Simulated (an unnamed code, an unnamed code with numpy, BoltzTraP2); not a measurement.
# Carriers in Al2O3 (Corundum), part 2 of 3

Aim: where do the bands of Al2O3 (Corundum) have their extrema, how heavy are electrons and holes, and what Seebeck coefficient follows?

unnamed code; DFT LDA, scalar-relativistic, plane waves, PAW.

So far, gap on the ground-state mesh (eV): step 2 (a first look on a coarse mesh) 6.16; step 3 (relaxing the atoms, smearing width 0.02 eV) 6.18; step 5 (smearing width 0.01 eV, other band count) 6.18.

## (6) Boltzmann transport at constant relaxation time

Boltzmann transport with one relaxation time: doping only moves the chemical potential, and τ drops out of the Seebeck and Hall coefficients.

This step: DFT LDA, scalar-relativistic, plane waves, PAW (unnamed code with numpy post-processing).

Numbers from this step:

| Item | Value |
| --- | --- |
| hole density-of-states mass at 300 K | 10.2 m_e, all valleys |
| electron density-of-states mass at 300 K | 0.394 m_e, all valleys; rough where light |
| gap used | 6.179 eV |

Rigid bands, constant relaxation time; rows that the mesh does not resolve are left out; y agrees with x. Transport, by row, the first 40 of 47 rows:

```
T (K)  doping (cm^-3, + holes)  mu - E_VBM (eV)  S x (uV/K)  S z (uV/K)  sigma/tau x (1/(Ω m s))  sigma/tau z (1/(Ω m s))  kappa_e/tau x (W/(m K s))  kappa_e/tau z (W/(m K s))  S² sigma/tau x (W/(m K² s))  S² sigma/tau z (W/(m K² s))  R_H, B along z (cm³/C)  Lorenz number (1e-8 V²/K²)  conductivity mass (m_e)  minority/majority carriers  mean S with tau ~ 1/DOS (uV/K)
  300                 -1.00e21            6.969       -13.4       -13.7                  5.41e19                  4.94e19                    3.93e14                    3.60e14                       9.71e9                       9.32e9                -0.00623                        2.42                    0.536                   6.90e-118                            -4.4
  300                 -3.00e20            6.562         -28       -27.9                  1.90e19                  1.75e19                    1.37e14                    1.26e14                      1.49e10                      1.36e10                 -0.0208                         2.4                    0.456                   1.60e-110                           -15.2
  300                 -1.00e20            6.368       -55.7       -55.6                  6.75e18                  6.24e18                    4.69e13                    4.34e13                      2.10e10                      1.93e10                 -0.0625                        2.32                    0.428                   8.60e-107                             -34
  300                 -3.00e19             6.26      -112.7      -111.8                  2.09e18                  1.96e18                    1.33e13                    1.24e13                      2.66e10                      2.45e10                  -0.208                        2.12                    0.413                   1.90e-104                           -79.8
  300                 -3.00e18            6.165      -281.2      -281.3                  2.14e17                  2.00e17                    1.23e12                    1.14e12                      1.69e10                      1.58e10                   -2.09                         1.9                    0.404                   7.50e-102                          -235.4
  300                 -1.00e18            6.133      -373.2      -373.3                  7.15e16                  6.68e16                    4.04e11                    3.75e11                       9.96e9                       9.30e9                   -6.26                        1.88                    0.403                   7.50e-101                          -325.6
  300                 -1.00e17            6.073      -570.4      -570.5                  7.16e15                  6.68e15                    4.02e10                    3.73e10                       2.33e9                       2.17e9                   -62.6                        1.87                    0.403                    7.90e-99                          -521.9
  300                  1.00e17           0.2331       967.3       989.7                  7.35e14                  9.11e14                     3.43e9                     4.75e9                       6.88e8                       8.92e8                    59.9                        1.63                     3.55                    8.00e-99                           958.5
  300                  1.00e18           0.1735       768.9       791.2                  7.35e15                  9.11e15                    3.43e10                    4.75e10                       4.35e9                       5.70e9                    5.99                        1.63                     3.55                   8.00e-101                           760.1
  300                  3.00e18           0.1451       674.3       696.6                  2.20e16                  2.73e16                    1.03e11                    1.43e11                      1.00e10                      1.33e10                       2                        1.63                     3.55                   8.80e-102                           665.4
  300                  1.00e19           0.1139       570.5       592.8                  7.35e16                  9.12e16                    3.44e11                    4.76e11                      2.39e10                      3.20e10                   0.599                        1.63                     3.55                   7.90e-103                           561.7
  300                  3.00e19           0.0852       475.9       498.2                  2.20e17                  2.74e17                    1.03e12                    1.43e12                      4.99e10                      6.80e10                     0.2                        1.63                     3.55                   8.70e-104                           467.1
  300                  1.00e20           0.0532       372.3       394.4                  7.35e17                  9.19e17                    3.47e12                    4.81e12                      1.02e11                      1.43e11                  0.0604                        1.64                     3.54                   7.60e-105                           363.5
  300                  3.00e20            0.022       278.1       299.7                  2.21e18                  2.80e18                    1.07e13                    1.48e13                      1.71e11                      2.52e11                  0.0205                        1.67                     3.51                   7.60e-106                           269.2
  300                  1.00e21          -0.0191       176.9       196.2                  7.37e18                  9.89e18                    3.80e13                    5.43e13                      2.31e11                      3.81e11                 0.00651                        1.76                     3.43                   4.60e-107                           166.6
  600                 -1.00e21            6.965       -26.7       -26.6                  5.38e19                  4.92e19                    7.78e14                    7.10e14                      3.84e10                      3.48e10                -0.00625                        2.41                    0.539                    6.10e-59                           -10.2
  600                 -3.00e20            6.556         -55       -54.8                  1.89e19                  1.74e19                    2.60e14                    2.39e14                      5.71e10                      5.20e10                 -0.0208                         2.3                    0.461                    5.50e-55                           -30.6
  600                 -1.00e20            6.357      -104.8      -104.3                  6.68e18                  6.17e18                    8.52e13                    7.87e13                      7.33e10                      6.72e10                 -0.0625                        2.13                    0.433                    7.90e-53                           -69.8
  600                 -3.00e19            6.234      -184.5      -183.7                  2.06e18                  1.91e18                    2.42e13                    2.25e13                      7.01e10                      6.45e10                  -0.208                        1.96                    0.421                    2.80e-51                          -141.4
  600                 -1.00e19            6.159      -270.7        -270                  6.92e17                  6.44e17                    7.87e12                    7.29e12                      5.07e10                      4.69e10                  -0.625                        1.89                    0.417                    3.70e-50                          -223.7
  600                 -3.00e18             6.09      -371.3      -370.6                  2.08e17                  1.94e17                    2.33e12                    2.16e12                      2.87e10                      2.66e10                   -2.08                        1.86                    0.415                    4.60e-49                          -322.5
  600                 -1.00e18            6.031        -465      -464.3                  6.95e16                  6.47e16                    7.76e11                    7.18e11                      1.50e10                      1.40e10                   -6.25                        1.86                    0.415                    4.30e-48                          -415.7
  600                 -1.00e17            5.911        -663      -662.3                  6.96e15                  6.48e15                    7.74e10                    7.17e10                       3.06e9                       2.84e9                   -62.5                        1.85                    0.415                    4.40e-46                          -613.4
  600                  1.00e17           0.5111        1036        1057                  6.95e14                  1.03e15                     6.30e9                    1.00e10                       7.46e8                       1.15e9                    71.4                        1.56                      3.5                    4.40e-46                            1012
  600                  1.00e18            0.392       837.5       858.2                  6.95e15                  1.03e16                    6.30e10                    1.00e11                       4.88e9                       7.56e9                    7.14                        1.56                      3.5                    4.40e-48                           813.4
  600                  3.00e18           0.3352       742.8       763.5                  2.08e16                  3.08e16                    1.89e11                    3.00e11                      1.15e10                      1.79e10                    2.38                        1.56                      3.5                    4.90e-49                           718.7
  600                  1.00e19           0.2728       639.1       659.7                  6.95e16                  1.03e17                    6.30e11                    1.00e12                      2.84e10                      4.47e10                   0.714                        1.56                      3.5                    4.40e-50                             615
  600                  3.00e19           0.2158       544.4       565.1                  2.08e17                  3.08e17                    1.89e12                    3.01e12                      6.18e10                      9.84e10                   0.238                        1.56                      3.5                    4.90e-51                           520.3
  600                  1.00e20           0.1528       440.8       461.4                  6.94e17                  1.03e18                    6.32e12                    1.01e13                      1.35e11                      2.19e11                  0.0716                        1.57                      3.5                    4.30e-52                           416.5
  600                  3.00e20           0.0938       346.5       366.8                  2.08e18                  3.10e18                    1.91e13                    3.05e13                      2.49e11                      4.17e11                  0.0241                        1.58                      3.5                    4.60e-53                           321.7
  600                  1.00e21           0.0237       244.2       263.5                  6.85e18                  1.05e19                    6.51e13                    1.05e14                      4.09e11                      7.27e11                 0.00739                        1.62                      3.5                    3.60e-54                           217.7
  900                 -1.00e21            6.959         -40       -39.7                  5.35e19                  4.89e19                    1.14e15                    1.04e15                      8.57e10                      7.71e10                -0.00626                        2.36                    0.542                    3.70e-39                           -16.1
  900                 -3.00e20            6.546       -80.7       -80.2                  1.86e19                  1.71e19                    3.68e14                    3.38e14                      1.21e11                      1.10e11                 -0.0209                        2.19                    0.467                    2.50e-36                           -47.1
  900                 -1.00e20            6.336      -143.7      -143.1                  6.56e18                  6.06e18                    1.19e14                    1.10e14                      1.36e11                      1.24e11                 -0.0626                        2.01                    0.441                    1.10e-34                          -101.4
  900                 -3.00e19            6.193      -232.8        -232                  2.01e18                  1.87e18                    3.45e13                    3.19e13                      1.09e11                      1.00e11                  -0.209                         1.9                     0.43                    2.40e-33                            -185
  900                 -1.00e19            6.092      -322.7      -321.9                  6.76e17                  6.27e17                    1.13e13                    1.05e13                      7.04e10                      6.50e10                  -0.626                        1.86                    0.427                    2.60e-32                          -272.7
  900                 -3.00e18            5.994      -424.7      -423.9                  2.03e17                  1.89e17                    3.38e12                    3.12e12                      3.67e10                      3.39e10                   -2.09                        1.84                    0.426                    3.10e-31                          -373.9
  900                 -1.00e18            5.907      -518.8        -518                  6.79e16                  6.30e16                    1.12e12                    1.04e12                      1.83e10                      1.69e10                   -6.26                        1.84                    0.425                    2.90e-30                          -467.8
  900                 -1.00e17            5.728        -717      -716.2                  6.79e15                  6.30e15                    1.12e11                    1.04e11                       3.49e9                       3.23e9                   -62.6                        1.84                    0.425                    2.90e-28                          -665.8
  900                  1.00e17           0.8101        1080        1094                  6.24e14                  1.00e15                     8.14e9                    1.22e10                       7.27e8                       1.20e9                    76.5                        1.41                     3.76                    2.90e-28                            1048
```

Mean of the diagonal. Table of Seebeck coefficient by p-type doping:

```
p-type doping (cm^-3)  300 K (μV/K)  600 K (μV/K)  900 K (μV/K)
               1.0e17           975          1043          1085
               1.0e18           776           844           886
               3.0e18           682           750           792
               1.0e19           578           646           688
               3.0e19           483           551           593
               1.0e20           380           448           490
               3.0e20           285           353           395
               1.0e21           183           251           293
```

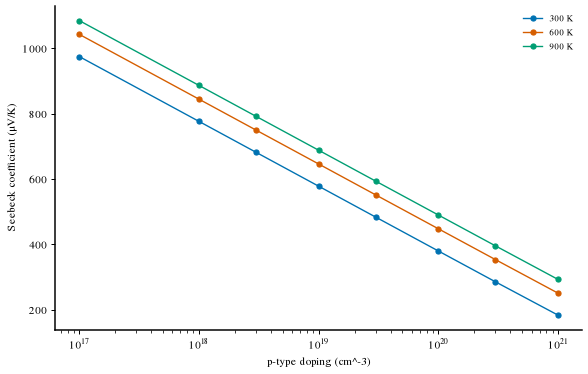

Seebeck coefficient against p-type doping.

The density of states has structure finer than the step of the table below, so its rows give means over 0.5 eV, whole bins alone (the curve runs from -1.5 to 7.66 eV). Peaks (eV: height): -1.30: 14.4, -0.98: 9.35, -0.74: 9.99, -0.30: 12.3.

Density of states against energy, zero at the valence-band maximum; means over each step:

```
energy (eV)  density of states (states/eV/cell)
       -1.0                                7.70
       -0.5                                8.94
        0.0                                2.41
        0.5                                   0
        1.0                                   0
        1.5                                   0
        2.0                                   0
        2.5                                   0
        3.0                                   0
        3.5                                   0
        4.0                                   0
        4.5                                   0
        5.0                                   0
        5.5                                   0
        6.0                             0.00376
        6.5                              0.0932
        7.0                               0.195
```

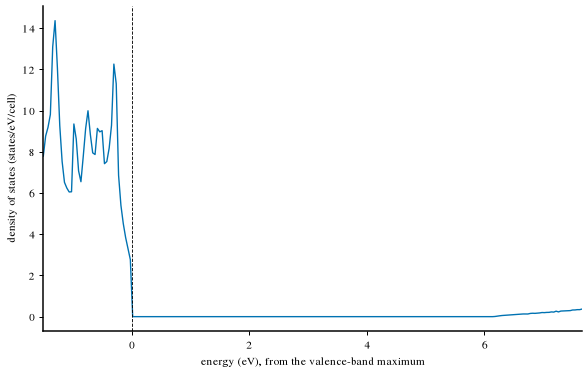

Density of states against energy.

Settings: bands on 12×12×12 points, 1093 star functions (5 a point), sums on 70×70×70; no shift of the gap.

The thermal density-of-states mass of electrons, 0.39 mₑ, agrees with 0.39 mₑ from the curvature and the valley count.

Wall times in the study that this comes from, which may hold more runs than are used here (unnamed code, LDA, Al2O3, 10 atoms, k-mesh 6×6×6, cutoff 420 eV), all on 4 threads of Arm Neoverse N1, shared host:

| run | dense mesh | wall time |
| --- | --- | --- |
| SCF | – | 3.1 s |
| relaxation of atoms | – | 10 s |
| SCF, dense-mesh levels and bands, from a saved state | 12×12×12 | 14 s |
| SCF and states at listed k-points, from a saved state | – | 11 s |

(Part 2 of 3 ends here.)

[Launcher and loader lines and one remark on files are left out of these logs.]

[Logs are printed without paths, hosts, clocks, repeated set-up lines and the standing remarks that a program may print on its own settings, such as how far it seeks lower states.]

[Hosts, paths, dates, database ids (printed as entryN), source tags and the programs' standing remarks are cut or masked in the printed files.]
